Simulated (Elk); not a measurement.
## YN: 7 runs along one coordinate

System: YN (Fm-3m, 2 atoms in the cell).
Method: Kohn-Sham DFT of a periodic cell, LDA, APW+lo converged, no spin polarisation (Elk 11.2.3 (patched build)).

The 7 runs differ only in the geometry, by an even scaling of the cell at fixed fractional positions. The structure derives from an entry of the Crystallography Open Database.

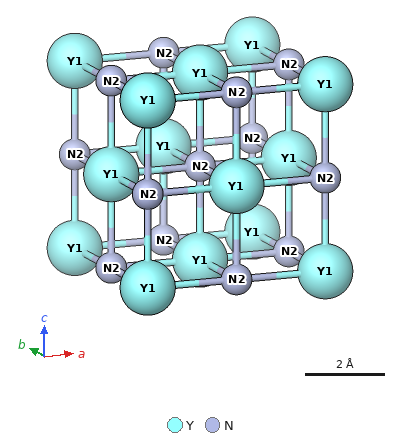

Figure 1. The structure of run 4 (ball-and-stick view of the cell 4 times as large as that of the calculation, set on its symmetry axes, seen slightly off an axis; atoms are numbered from 1 in the order of the input). An atom can appear more than once, as a periodic image.

**The input (elk.in) of run 4**
```
tasks
  0

xctype
  3

rgkmax
  10.0

gmaxvr
  20.0

lmaxapw
  10

lmaxo
  8

nrmtscf
  1.5

nxlo
  2

lorbcnd
  .true.

nempty
  8

epspot
  1e-06

epsengy
  1e-05

maxscl
  120

stype
  3

swidth
  0.001837466

tforce
  .true.

sppath
  './'

avec
  0.00000000000 4.60809715490 4.60809715490
  4.60809715490 0.00000000000 4.60809715490
  4.60809715490 4.60809715490 0.00000000000

atoms
  2
  'Y.in'
  1
  0.0000000000 0.0000000000 0.0000000000   0.000 0.000 0.000
  'N.in'
  1
  0.5000000000 0.5000000000 0.5000000000   0.000 0.000 0.000

ngridk
  9 9 9
```

**Species file Y.in of run 4**
```
 'Y'                                        : spsymb
 'yttrium'                                  : spname
  -39.0000                                  : spzn
   162065.4503                              : spmass
  0.320256E-06    2.5500    59.8285    600    : rminsp, rmt, rmaxsp, nrmt
  14                                        : nstsp
   1   0   1   2.00000  T                   : nsp, lsp, ksp, occsp, spcore
   2   0   1   2.00000  T
   2   1   1   2.00000  T
   2   1   2   4.00000  T
   3   0   1   2.00000  T
   3   1   1   2.00000  T
   3   1   2   4.00000  T
   3   2   2   4.00000  T
   3   2   3   6.00000  T
   4   0   1   2.00000  F
   4   1   1   2.00000  F
   4   1   2   4.00000  F
   4   2   2   1.00000  F
   5   0   1   2.00000  F
   1                                        : apword
    0.1500   0  F                           : apwe0, apwdm, apwve
   0                                        : nlx
   5                                        : nlorb
   0   2                                    : lorbl, lorbord
    0.1500   0  F                           : lorbe0, lorbdm, lorbve
    0.1500   1  F
   1   2                                    : lorbl, lorbord
    0.1500   0  F                           : lorbe0, lorbdm, lorbve
    0.1500   1  F
   2   2                                    : lorbl, lorbord
    0.1500   0  F                           : lorbe0, lorbdm, lorbve
    0.1500   1  F
   0   2                                    : lorbl, lorbord
    0.1500   0  F                           : lorbe0, lorbdm, lorbve
   -1.7619   0  T
   1   2                                    : lorbl, lorbord
    0.1500   0  F                           : lorbe0, lorbdm, lorbve
   -1.0082   0  T
```

**Species file N.in of run 4**
```
 'N'                                        : spsymb
 'nitrogen'                                 : spname
  -7.00000                                  : spzn
   25532.65216                              : spmass
  0.755929E-06    1.7600    34.9411    300    : rminsp, rmt, rmaxsp, nrmt
   4                                        : nstsp
   1   0   1   2.00000  T                   : nsp, lsp, ksp, occsp, spcore
   2   0   1   2.00000  F
   2   1   1   1.00000  F
   2   1   2   2.00000  F
   1                                        : apword
    0.1500   0  F                           : apwe0, apwdm, apwve
   0                                        : nlx
   3                                        : nlorb
   0   2                                    : lorbl, lorbord
    0.1500   0  F                           : lorbe0, lorbdm, lorbve
    0.1500   1  F
   1   2                                    : lorbl, lorbord
    0.1500   0  F                           : lorbe0, lorbdm, lorbve
    0.1500   1  F
   0   2                                    : lorbl, lorbord
    0.1500   0  F                           : lorbe0, lorbdm, lorbve
   -0.6770   0  T
```

Command:
```bash
OMP_NUM_THREADS=2 elk
```

Run 6 differs from it as follows:
```diff
-  0.00000000000 4.60809715490 4.60809715490
-  4.60809715490 0.00000000000 4.60809715490
-  4.60809715490 4.60809715490 0.00000000000
+  0.00000000000 4.66873696617 4.66873696617
+  4.66873696617 0.00000000000 4.66873696617
+  4.66873696617 4.66873696617 0.00000000000
```

**Results, with one run withheld**

| run | volume per atom (Å³) | free energy per atom, from the lowest run given (meV) | gap on the mesh (eV) |
| --- | --- | --- | --- |
| 1 | 13.630 | 5.47 | 0.00 |
| 2 | 13.920 | 0.00 | 0.07 |
| 3 | 14.210 | 1.56 | 0.11 |
| 4 | 14.500 | 9.45 | 0.15 |
| 5 | 14.790 | 22.99 | 0.18 |
| 6 | 15.080 | ? | ? |
| 7 | 15.370 | 64.83 | 0.24 |

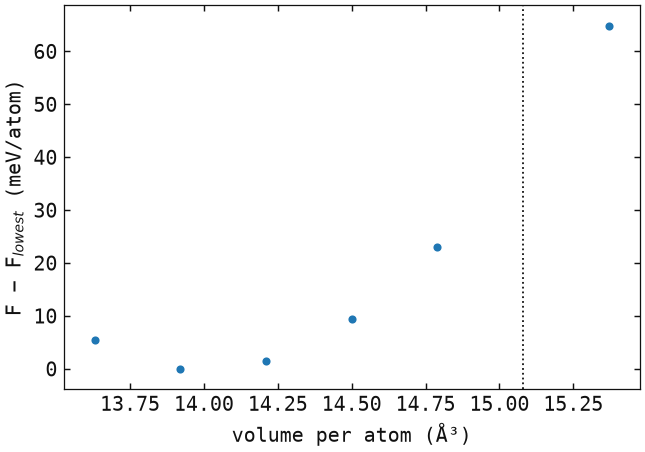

Figure 2. Free energy per atom of the runs given; the dotted line marks run 6.

Estimate the energy of run 6 from the others.

A cubic polynomial in V^(−2/3) (the Birch–Murnaghan form), fitted to the 6 runs given, misses them by at most 0.01 meV per atom. With x = V^(−2/3) − 0.16907 Å⁻², it reads F = 5.5979 − 3747.5 x + 6e+05 x² + 4.199e+05 x³ (meV per atom). At run 6 it gives 41.63 meV per atom, and the run itself gives 41.63. The fit has its minimum at 13.996 Å³ per atom, where V d²F/dV² gives 182 GPa: the bulk modulus at this level, since symmetry fixes the shape and the positions. The gap on the mesh goes, without turning, from 0.00 eV in run 1 to 0.24 eV in run 7; run 6 has 0.21 eV. These are gaps of this functional on this mesh, which can miss the band edges; they aren't the measured gap.

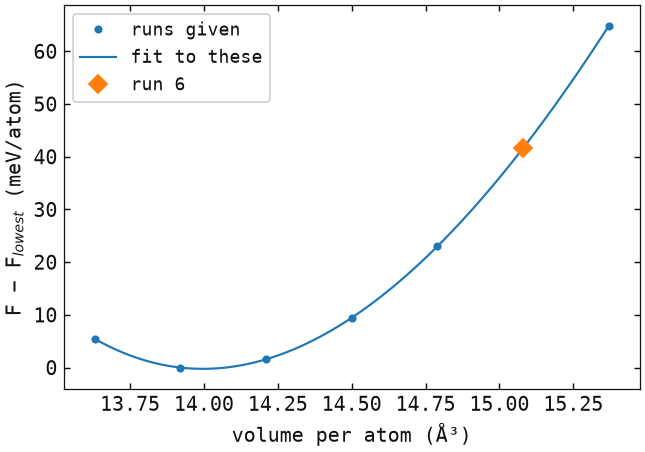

Figure 3. The fit and the withheld run.

**End of the output (run 6)**
```
[...]



Charges :
 core                        :    30.00000000
 valence                     :    16.00000000
 interstitial                :    2.873346777
 muffin-tins (core leakage)
  species : 1 (Y)
   atom 1                    :    36.80656220     (  0.1159402387E-04)
  species : 2 (N)
   atom 1                    :    6.320091019     ( -0.6137865847E-06)
 total in muffin-tins        :    43.12665322
 total calculated charge     :    45.99988037
 total charge                :    46.00000000
 error                       :   0.1196345467E-03

┌──────────────────────────────┐
│ Self-consistent loop stopped │
└──────────────────────────────┘

Wrote STATE.OUT

Forces :
 species :    1 (Y)
  atom :    1
   Hellmann-Feynman          :    -0.00000000    0.00000000    0.00000000
   IBS                       :     0.00000000   -0.00000000   -0.00000000
   total force               :     0.00000000    0.00000000   -0.00000000
   total magnitude           :     0.00000000
 species :    2 (N)
  atom :    1
   Hellmann-Feynman          :     0.00000000    0.00000000    0.00000000
   IBS                       :    -0.00000000   -0.00000000   -0.00000000
   total force               :    -0.00000000    0.00000000    0.00000000
   total magnitude           :     0.00000000
```

Run times: 7 timed runs behind this (LDA equation of state; inputs of 2 atoms) took 34 to 37 s of wall time each (median 35 s), on 2 threads of Arm Neoverse V2. The hosts were shared with other jobs.
